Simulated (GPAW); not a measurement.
# A resonance of the Mg K edge of MgO (P6_3mc) against bond length

The cell was scaled uniformly, with the atoms at fixed fractional places, and the Mg K spectrum of atom 1 (3 O at 1.97 Å and 1 O at 1.99 Å (tetrahedral, site symmetry 3m) at V × 1) was computed each time (GPAW, LDA, full core hole (charged cell), 12-atom cell with 5.7 Å between holes, 5×5×5 k points, dipole transitions, Gaussian full width 0.9 eV up to 4 eV, rising linearly to 3.5 eV at 25 eV). One of the maxima over 12 eV that can be followed through the series is drawn at random; its energy counts from each run's own zero, the lowest empty level, and is refined by a parabola through three grid points.

| volume | nearest distance R (Å) | maximum (eV) |
| --- | --- | --- |
| V × 0.94 | 1.933 | 19.47 |
| V × 0.97 | 1.953 | 19.12 |
| V × 1 | 1.973 | ? |
| V × 1.03 | 1.993 | 18.45 |
| V × 1.06 | 2.012 | 18.14 |

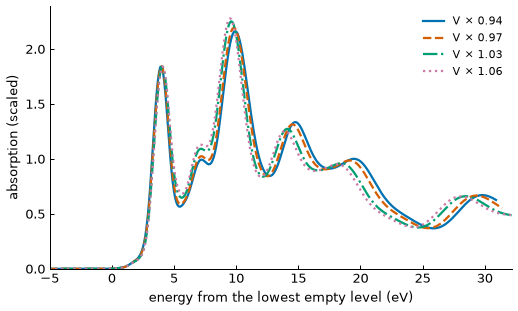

The spectra of the runs whose value is given.

A scattering resonance should follow E = a + b/R². Fit this to the given rows and predict the maximum at V × 1.

With x = 1/R²: 0.26763, 0.26218, 0.25176 and 0.24703 Å⁻², mean 0.25715; the mean of E is 18.795 eV. Σ(x − x̄)(E − Ē) = 0.0172 and Σ(x − x̄)² = 0.0002666, so b = 64.5 eV Å² and a = 18.795 − 64.5 × 0.25715 = 2.21 eV. The line passes the given rows within 0.00 eV. At R = 1.973 Å, x = 0.25689 and E = 18.78 eV. The run gives 18.78 eV: the interpolation misses by -0.00 eV, against a total move of 1.33 eV over the series. The offset a shouldn't be read as the rule's energy origin: the zero itself moves with volume. Over so small a range of R any smooth trend fits this form. The holes are only 5.7 Å apart, so the shape is probably not converged with cell size; no larger cell was run here. The mesh is coarse (0.27 Å⁻¹ between points), so small maxima may be mesh ripples.

Measured cost of this study's runs, whether or not they are used above (GPAW, LDA, MgO, cutoff 500 eV), all on 4 MPI ranks of Intel Xeon Platinum 8488C (Sapphire Rapids), shared host:

| run | atoms | k-mesh | spectrum's k-mesh | empty bands | core hole | wall time |
| --- | --- | --- | --- | --- | --- | --- |
| SCF | 4 | 9×9×5 | – | – | – | 14 s |
| core-level spectrum | 12 | 4×4×4 | 5×5×5 | 87 | FCH | 2.1 min |
| core-level spectrum | 12 | 4×4×4 | 5×5×5 | 82 | FCH | 2 min |
| core-level spectrum | 12 | 4×4×4 | 5×5×5 | 85 | FCH | 2 min |
| core-level spectrum | 12 | 4×4×4 | 5×5×5 | 90 | FCH | 2 min |
| core-level spectrum | 12 | 4×4×4 | 5×5×5 | 92 | FCH | 2 min |

[Hosts, paths, dates, database ids (printed as entryN), source tags and the programs' standing remarks are cut or masked in the printed files.]

[Lists of maxima count a maximum above −3 eV only where it reaches 4 % of the highest in the window and stands out from its surroundings by 2 % of it (1.5 % where it reaches 55 %); shoulders and weaker maxima are passed over, and of the rest the first, up to two pre-edge ones and the few strongest are named.]
